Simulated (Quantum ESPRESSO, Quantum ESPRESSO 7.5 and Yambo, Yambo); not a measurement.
# Quasiparticle gap of ZrS2 (P-3m1) in Yambo

Wanted: ground state, empty states, screening and self-energy for ZrS2 (P-3m1).

Main program and level: Quantum ESPRESSO 7.5 and Yambo 5.3.0; PBE and many-body steps on it, plane waves.

**What was measured.**

- Gap 1.68 eV: fundamental indirect gap, quoted from earlier experiment; bulk crystal (quoted in “Stress-Tuned Optical Transitions in Layered 1T-MX2 (M= Hf, Zr, Sn; X= S, Se) Crystals”, 2022, arxiv:2210.12074).

### 1. The structure

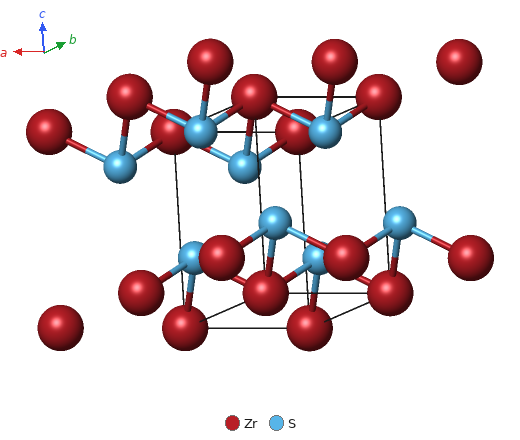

The cell as given, from a free direction (zirconium red, sulfur blue). 2×2×1 cells are drawn. Bonds to atoms that aren't drawn are left out. Some periodic images of atoms are drawn too.

The cell and positions are those that the Materials Project relaxed with its own functionals (PBE, PBE+U or r2SCAN), kept fixed.

### 2. Ground state

This step: Quantum ESPRESSO 7.5; DFT, PBE, plane waves, norm-conserving pseudopotentials.

The ground-state density comes first.

The input, pw.in:

```
&control
  calculation = 'scf'
  prefix = 'x'
  outdir = 'o'
  pseudo_dir = 'pseudo'
/
&system
  ibrav = 0
  nat = 3
  ntyp = 2
  ecutwfc = 58.0
  nbnd = 17
  force_symmorphic = .true.
/
&electrons
  conv_thr = 1e-10
  electron_maxstep = 80
  mixing_beta = 0.5
/
ATOMIC_SPECIES
  Zr 91.224 Zr.upf
  S 32.06 S.upf
CELL_PARAMETERS angstrom
  3.6913825498 0.0000000000 0.0000000000
  -1.8456912749 3.1968310632 0.0000000000
  0.0000000000 0.0000000000 6.0410770100
ATOMIC_POSITIONS crystal
  Zr 0.0000000000 0.0000000000 0.0000000000
  S 0.6666666667 0.3333333333 0.7620900300
  S 0.3333333333 0.6666666667 0.2379099700
K_POINTS automatic
  6 6 4 0 0 0
```

Command:

```bash
OMP_NUM_THREADS=1 mpirun -n 4 pw.x -nk 4 -in pw.in > pw.out
```

The program printed:

```text
Program PWSCF v.7.5 starts

     This program is part of the open-source Quantum ESPRESSO suite
     for quantum simulation of materials; please cite
         "P. Giannozzi et al., J. Phys.:Condens. Matter 21 395502 (2009);
         "P. Giannozzi et al., J. Phys.:Condens. Matter 29 465901 (2017);
         "P. Giannozzi et al., J. Chem. Phys. 152 154105 (2020);
     in publications or presentations arising from this work. More details at
     Message from routine setup:
     using ibrav=0 with symmetry is DISCOURAGED, use correct ibrav instead

     G-vector sticks info

     bravais-lattice index     =            0
     lattice parameter (alat)  =       6.9757  a.u.
     unit-cell volume          =     481.0827 (a.u.)^3
     number of atoms/cell      =            3
     number of atomic types    =            2
     number of electrons       =        24.00
     number of Kohn-Sham states=           17
     kinetic-energy cutoff     =      58.0000  Ry
     charge density cutoff     =     232.0000  Ry
     scf convergence threshold =      1.0E-10
     mixing beta               =       0.5000
     number of iterations used =            8  plain     mixing
     Exchange-correlation= PBE
                           (   1   4   3   4   0   0   0)

     celldm(1)=   6.975702  celldm(2)=   0.000000  celldm(3)=   0.000000
     celldm(4)=   0.000000  celldm(5)=   0.000000  celldm(6)=   0.000000

     crystal axes: (cart. coord. in units of alat)
               a(1) = (   1.000000   0.000000   0.000000 )
               a(2) = (  -0.500000   0.866025   0.000000 )
               a(3) = (   0.000000   0.000000   1.636535 )

     reciprocal axes: (cart. coord. in units 2 pi/alat)
               b(1) = (  1.000000  0.577350 -0.000000 )
               b(2) = (  0.000000  1.154701  0.000000 )
               b(3) = (  0.000000 -0.000000  0.611047 )
     Pseudo is Norm-conserving + core correction, Zval = 12.0
     Generated using ONCVPSP code by D. R. Hamann
     Using radial grid of 1622 points,  6 beta functions with:
     Pseudo is Norm-conserving + core correction, Zval =  6.0
     Generated using ONCVPSP code by D. R. Hamann
     Using radial grid of 1146 points,  6 beta functions with:
     Zr               12.00    91.22400     Zr( 1.00)
     S                 6.00    32.06000     S ( 1.00)

     12 Sym. Ops., with inversion, found

   Cartesian axes

     site n.     atom                  positions (alat units)
         1        Zr     tau(   1) = (   0.0000000   0.0000000   0.0000000  )
         2        S      tau(   2) = (   0.5000000   0.2886751   1.2471871  )
         3        S      tau(   3) = (  -0.0000000   0.5773503   0.3893480  )

     number of k points=    24
                       cart. coord. in units 2pi/alat
        k(    1) = (   0.0000000   0.0000000   0.0000000), wk =   0.0138889
        k(    2) = (   0.0000000   0.0000000   0.1527618), wk =   0.0277778
        k(    3) = (   0.0000000   0.0000000  -0.3055235), wk =   0.0138889
        k(    4) = (   0.0000000   0.1924501   0.0000000), wk =   0.0833333
        k(    5) = (   0.0000000   0.1924501   0.1527618), wk =   0.0833333
        k(    6) = (   0.0000000   0.1924501  -0.3055235), wk =   0.0833333
        k(    7) = (   0.0000000   0.3849002   0.0000000), wk =   0.0833333
        k(    8) = (   0.0000000   0.3849002   0.1527618), wk =   0.0833333
        k(    9) = (   0.0000000   0.3849002  -0.3055235), wk =   0.0833333
        k(   10) = (   0.0000000  -0.5773503   0.0000000), wk =   0.0416667
     [... 12 further rows ...]
        k(   23) = (   0.0000000   0.3849002  -0.1527618), wk =   0.0833333
        k(   24) = (  -0.1666667   0.4811252  -0.1527618), wk =   0.1666667

     Dense  grid:    28651 G-vectors     FFT dimensions: (  36,  36,  60)

     Initial potential from superposition of free atoms

     starting charge      23.9976, renormalised to      24.0000
     Starting wfcs are   18 randomized atomic wfcs

     per-process dynamical memory:    30.2 Mb

     Self-consistent Calculation

     iteration #  1     ecut=    58.00 Ry     beta= 0.50

     Threshold (ethr) on eigenvalues was too large:
     Diagonalizing with lowered threshold

     total energy              =    -145.67525709 Ry
     estimated scf accuracy    <       0.20901673 Ry

     iteration #  2     ecut=    58.00 Ry     beta= 0.50

     total energy              =    -145.70442290 Ry
     estimated scf accuracy    <       0.09304371 Ry

     iteration #  3     ecut=    58.00 Ry     beta= 0.50

     total energy              =    -145.72834994 Ry
     estimated scf accuracy    <       0.01932147 Ry

     iteration #  4     ecut=    58.00 Ry     beta= 0.50

     total energy              =    -145.73063866 Ry
     estimated scf accuracy    <       0.00108359 Ry

     iteration #  5     ecut=    58.00 Ry     beta= 0.50

     total energy              =    -145.73077656 Ry
     estimated scf accuracy    <       0.00033441 Ry

     iteration #  6     ecut=    58.00 Ry     beta= 0.50

     total energy              =    -145.73081999 Ry
     estimated scf accuracy    <       0.00000647 Ry

     iteration #  7     ecut=    58.00 Ry     beta= 0.50

     total energy              =    -145.73082376 Ry
     estimated scf accuracy    <       0.00000258 Ry

     iteration #  8     ecut=    58.00 Ry     beta= 0.50

     total energy              =    -145.73082390 Ry
     estimated scf accuracy    <       0.00000053 Ry

     iteration #  9     ecut=    58.00 Ry     beta= 0.50

     total energy              =    -145.73082399 Ry
     estimated scf accuracy    <       0.00000001 Ry

     iteration # 10     ecut=    58.00 Ry     beta= 0.50

     total energy              =    -145.73082399 Ry
     estimated scf accuracy    <          5.0E-09 Ry

     iteration # 11     ecut=    58.00 Ry     beta= 0.50

     total energy              =    -145.73082399 Ry
     estimated scf accuracy    <          3.1E-10 Ry

     iteration # 12     ecut=    58.00 Ry     beta= 0.50

     total energy              =    -145.73082399 Ry
     estimated scf accuracy    <          1.6E-10 Ry

     iteration # 13     ecut=    58.00 Ry     beta= 0.50

     End of self-consistent calculation

          k = 0.0000 0.0000 0.0000 (  3633 PWs)   bands (ev):

   -42.5191 -20.5768 -20.4289 -20.4289  -6.0855  -4.6907   2.2840   3.7141
     3.7141   6.3994   6.3994   6.4410   8.0688   8.0688   8.9109  11.4832
    11.4833

          k = 0.0000 0.0000 0.1528 (  3598 PWs)   bands (ev):

   -42.5191 -20.5769 -20.4288 -20.4288  -6.0028  -4.8235   2.6438   3.7276
     3.7276   5.7143   6.3504   6.3504   8.0561   8.0561   9.1164  11.6219
    11.6219

          k = 0.0000 0.0000-0.3055 (  3616 PWs)   bands (ev):

   -42.5191 -20.5773 -20.4288 -20.4288  -5.8994  -4.9753   3.1707   3.7414
     3.7414   4.9202   6.3023   6.3023   8.0432   8.0432   9.2256  11.7687
    11.7687

          k = 0.0000 0.1925 0.0000 (  3585 PWs)   bands (ev):

     [... further k-points ...]

     highest occupied, lowest unoccupied level (ev):     6.4410    7.5104

!    total energy              =    -145.73082399 Ry
     estimated scf accuracy    <          7.3E-13 Ry

     The total energy is the sum of the following terms:
     one-electron contribution =     -55.21019482 Ry
     hartree contribution      =      35.42546201 Ry
     xc contribution           =     -32.72898944 Ry
     ewald contribution        =     -93.21710175 Ry

     convergence has been achieved in  13 iterations

     XML data file, charge density, pseudopotentials, collected wavefunctions

=------------------------------------------------------------------------------=
   JOB DONE.
=------------------------------------------------------------------------------=
```

The job ended after 6.2 s (4 MPI ranks of AMD EPYC 7R43, shared host; peak memory 0.29 GiB; 23 s of CPU time).

This step gave:

- total energy: -1982.7689 eV
- gap: 1.069 eV
- k of the valence top: 0, 0, 0
- k of the conduction bottom: 0, -0.5, -0.5
- least direct gap: 1.628 eV

The gap is indirect, with the least direct gap 0.56 eV higher.

### 3. Bands along the symmetry lines

Levels along a band path, at the cheap level, show where the edges lie and whether the meshes to come will hold them.

The input, pw.in:

```
&control
  calculation = 'bands'
  prefix = 'x'
  outdir = 'o'
  pseudo_dir = 'pseudo'
/
&system
  ibrav = 0
  nat = 3
  ntyp = 2
  ecutwfc = 58.0
  nbnd = 18
  force_symmorphic = .true.
/
&electrons
  conv_thr = 1e-9
  electron_maxstep = 80
  diago_full_acc = .true.
  diago_thr_init = 5e-6
/
ATOMIC_SPECIES
  Zr 91.224 Zr.upf
  S 32.06 S.upf
CELL_PARAMETERS angstrom
  3.6913825498 0.0000000000 0.0000000000
  -1.8456912749 3.1968310632 0.0000000000
  0.0000000000 0.0000000000 6.0410770100
ATOMIC_POSITIONS crystal
  Zr 0.0000000000 0.0000000000 0.0000000000
  S 0.6666666667 0.3333333333 0.7620900300
  S 0.3333333333 0.6666666667 0.2379099700
K_POINTS crystal
  75
  0.00000000 0.00000000 0.00000000 1
  0.06250000 0.00000000 0.00000000 1
  0.12500000 0.00000000 0.00000000 1
  0.18750000 0.00000000 0.00000000 1
  0.25000000 0.00000000 0.00000000 1
  0.31250000 0.00000000 0.00000000 1
  0.37500000 0.00000000 0.00000000 1
  0.43750000 0.00000000 0.00000000 1
  0.50000000 0.00000000 0.00000000 1
  0.47916667 0.04166667 0.00000000 1
  0.45833333 0.08333333 0.00000000 1
  0.43750000 0.12500000 0.00000000 1
  0.41666666 0.16666666 0.00000000 1
  0.39583333 0.20833333 0.00000000 1
  0.37500000 0.25000000 0.00000000 1
  0.35416666 0.29166666 0.00000000 1
  0.33333333 0.33333333 0.00000000 1
  0.29166666 0.29166666 0.00000000 1
  0.25000000 0.25000000 0.00000000 1
  0.20833333 0.20833333 0.00000000 1
  0.16666666 0.16666666 0.00000000 1
  0.12500000 0.12500000 0.00000000 1
  0.08333333 0.08333333 0.00000000 1
  0.04166667 0.04166667 0.00000000 1
  0.00000000 0.00000000 0.00000000 1
  0.00000000 0.00000000 0.06250000 1
  0.00000000 0.00000000 0.12500000 1
  0.00000000 0.00000000 0.18750000 1
  0.00000000 0.00000000 0.25000000 1
  0.00000000 0.00000000 0.31250000 1
  0.00000000 0.00000000 0.37500000 1
  0.00000000 0.00000000 0.43750000 1
  0.00000000 0.00000000 0.50000000 1
  0.06250000 0.00000000 0.50000000 1
  0.12500000 0.00000000 0.50000000 1
  0.18750000 0.00000000 0.50000000 1
  0.25000000 0.00000000 0.50000000 1
  0.31250000 0.00000000 0.50000000 1
  0.37500000 0.00000000 0.50000000 1
  0.43750000 0.00000000 0.50000000 1
  0.50000000 0.00000000 0.50000000 1
  0.47916667 0.04166667 0.50000000 1
  0.45833333 0.08333333 0.50000000 1
  0.43750000 0.12500000 0.50000000 1
  0.41666666 0.16666666 0.50000000 1
  0.39583333 0.20833333 0.50000000 1
  0.37500000 0.25000000 0.50000000 1
  0.35416666 0.29166666 0.50000000 1
  0.33333333 0.33333333 0.50000000 1
  0.29166666 0.29166666 0.50000000 1
  0.25000000 0.25000000 0.50000000 1
  0.20833333 0.20833333 0.50000000 1
  0.16666666 0.16666666 0.50000000 1
  0.12500000 0.12500000 0.50000000 1
  0.08333333 0.08333333 0.50000000 1
  0.04166667 0.04166667 0.50000000 1
  0.00000000 0.00000000 0.50000000 1
  0.50000000 0.00000000 0.50000000 1
  0.50000000 0.00000000 0.43750000 1
  0.50000000 0.00000000 0.37500000 1
  0.50000000 0.00000000 0.31250000 1
  0.50000000 0.00000000 0.25000000 1
  0.50000000 0.00000000 0.18750000 1
  0.50000000 0.00000000 0.12500000 1
  0.50000000 0.00000000 0.06250000 1
  0.50000000 -0.00000000 0.00000000 1
  0.33333333 0.33333333 0.50000000 1
  0.33333333 0.33333333 0.43750000 1
  0.33333333 0.33333333 0.37500000 1
  0.33333333 0.33333333 0.31250000 1
  0.33333333 0.33333333 0.25000000 1
  0.33333333 0.33333333 0.18750000 1
  0.33333333 0.33333333 0.12500000 1
  0.33333333 0.33333333 0.06250000 1
  0.33333333 0.33333333 0.00000000 1
```

The program printed:

```text
[banner, memory and clock lines left out]
Program PWSCF v.7.5 starts

     Atomic positions and unit cell read from directory:
     o/x.save/

     Message from routine setup:
     using ibrav=0 with symmetry is DISCOURAGED, use correct ibrav instead

     G-vector sticks info

     bravais-lattice index     =            0
     lattice parameter (alat)  =       6.9757  a.u.
     unit-cell volume          =     481.0827 (a.u.)^3
     number of atoms/cell      =            3
     number of atomic types    =            2
     number of electrons       =        24.00
     number of Kohn-Sham states=           18
     kinetic-energy cutoff     =      58.0000  Ry
     charge density cutoff     =     232.0000  Ry
     Exchange-correlation= PBE
                           (   1   4   3   4   0   0   0)

     celldm(1)=   6.975702  celldm(2)=   0.000000  celldm(3)=   0.000000
     celldm(4)=   0.000000  celldm(5)=   0.000000  celldm(6)=   0.000000

     crystal axes: (cart. coord. in units of alat)
               a(1) = (   1.000000   0.000000   0.000000 )
               a(2) = (  -0.500000   0.866025   0.000000 )
               a(3) = (   0.000000   0.000000   1.636535 )

     reciprocal axes: (cart. coord. in units 2 pi/alat)
               b(1) = (  1.000000  0.577350 -0.000000 )
               b(2) = (  0.000000  1.154701  0.000000 )
               b(3) = (  0.000000 -0.000000  0.611047 )
     Pseudo is Norm-conserving + core correction, Zval = 12.0
     Generated using ONCVPSP code by D. R. Hamann
     Using radial grid of 1622 points,  6 beta functions with:
     Pseudo is Norm-conserving + core correction, Zval =  6.0
     Generated using ONCVPSP code by D. R. Hamann
     Using radial grid of 1146 points,  6 beta functions with:
     Zr               12.00    91.22400     Zr( 1.00)
     S                 6.00    32.06000     S ( 1.00)

     12 Sym. Ops., with inversion, found

   Cartesian axes

     site n.     atom                  positions (alat units)
         1        Zr     tau(   1) = (   0.0000000   0.0000000   0.0000000  )
         2        S      tau(   2) = (   0.5000000   0.2886751   1.2471871  )
         3        S      tau(   3) = (  -0.0000000   0.5773503   0.3893480  )

     number of k points=    75
                       cart. coord. in units 2pi/alat
        k(    1) = (   0.0000000   0.0000000   0.0000000), wk =   0.0266667
        k(    2) = (   0.0625000   0.0360844   0.0000000), wk =   0.0266667
        k(    3) = (   0.1250000   0.0721688   0.0000000), wk =   0.0266667
[...]
[... 63 further rows ...]
        k(   74) = (   0.3333333   0.5773503   0.0381904), wk =   0.0266667
        k(   75) = (   0.3333333   0.5773503   0.0000000), wk =   0.0266667

     Dense  grid:    28651 G-vectors     FFT dimensions: (  36,  36,  60)

     The potential is recalculated from file :
     o/x.save/charge-density

     Starting wfcs are   18 randomized atomic wfcs

     Band Structure Calculation

     End of band structure calculation

          k = 0.0000 0.0000 0.0000 (  3633 PWs)   bands (ev):

   -42.5191 -20.5768 -20.4289 -20.4289  -6.0855  -4.6907   2.2840   3.7141
     3.7141   6.3994   6.3994   6.4410   8.0688   8.0688   8.9109  11.4832
    11.4832  12.2539

          k = 0.0625 0.0361 0.0000 (  3615 PWs)   bands (ev):

   -42.5184 -20.5747 -20.4383 -20.4309  -6.0457  -4.7010   2.3372   3.6700
[...]
11.4636  12.4344

          k = 0.1250 0.0722 0.0000 (  3585 PWs)   bands (ev):

[...]
11.4327  12.9104

[...]
k = 0.3333 0.5774 0.0382 (  3576 PWs)   bands (ev):

[...]
11.4981  14.3450

          k = 0.3333 0.5774 0.0000 (  3576 PWs)   bands (ev):

   -42.4995 -20.5972 -20.5972 -20.5164  -4.8498  -4.8498   3.1773   3.2247
     3.2247   4.5111   4.5111   5.0699   8.6787   9.6648   9.6648  11.4796
    11.4796  14.3281

     XML data file, pseudopotentials, collected wavefunctions
```

It took 5.4 s on 4 MPI ranks; peak memory 0.26 GiB.

This step gave:

| Quantity | Value |
| --- | --- |
| gap | 1.023 eV |
| k of the valence top | 0.125, 0, 0 |
| k of the conduction bottom | 0.5, 0, 0.5 |
| least direct gap | 1.628 eV |

The gap is 1.023 eV, −0.046 eV from the run before at this level.

The electronic bands at the labelled points (eV, zero at the top of the highest filled band):

```
    point  band 9  band 10  band 11  band 12  band 13  band 14  band 15  band 16
        Γ   -2.77    -0.09    -0.09    -0.05     1.58     1.58     2.42     5.00
        M   -2.45    -2.35    -1.65    -1.17     1.19     3.23     3.49     5.67
        K   -3.26    -1.98    -1.98    -1.42     2.19     3.18     3.18     4.99
        Γ   -2.77    -0.09    -0.09    -0.05     1.58     1.58     2.42     5.00
        A   -2.75    -1.57    -0.18    -0.18     1.56     1.56     2.74     5.28
        L   -2.56    -2.20    -0.97    -0.79     1.02     3.23     3.49     5.29
        H   -3.04    -1.85    -1.75    -1.75     2.29     2.93     2.93     5.50
        A   -2.75    -1.57    -0.18    -0.18     1.56     1.56     2.74     5.28
jump to L   -2.56    -2.20    -0.97    -0.79     1.02     3.23     3.49     5.29
        M   -2.45    -2.35    -1.65    -1.17     1.19     3.23     3.49     5.67
jump to H   -3.04    -1.85    -1.75    -1.75     2.29     2.93     2.93     5.50
        K   -3.26    -1.98    -1.98    -1.42     2.19     3.18     3.18     4.99
```

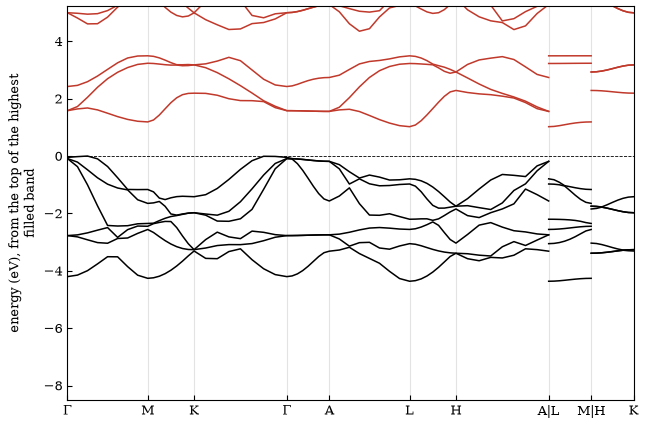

Electronic bands along the path; lines of filled and empty bands in two colours.

(Continued in part 2 of 3.)

[Paths, hosts, dates, memory and timing lines, banners, echoed tables and standing remarks are left out of the program output.]

[Logs are printed without paths, hosts, clocks, repeated set-up lines and the standing remarks that a program may print on its own settings, such as how far it seeks lower states.]

[Runs of the session that timed out or met a known fault of the program may be left out.]

[Hosts, paths, dates, database ids (printed as entryN), source tags and the programs' standing remarks are cut or masked in the printed files.]
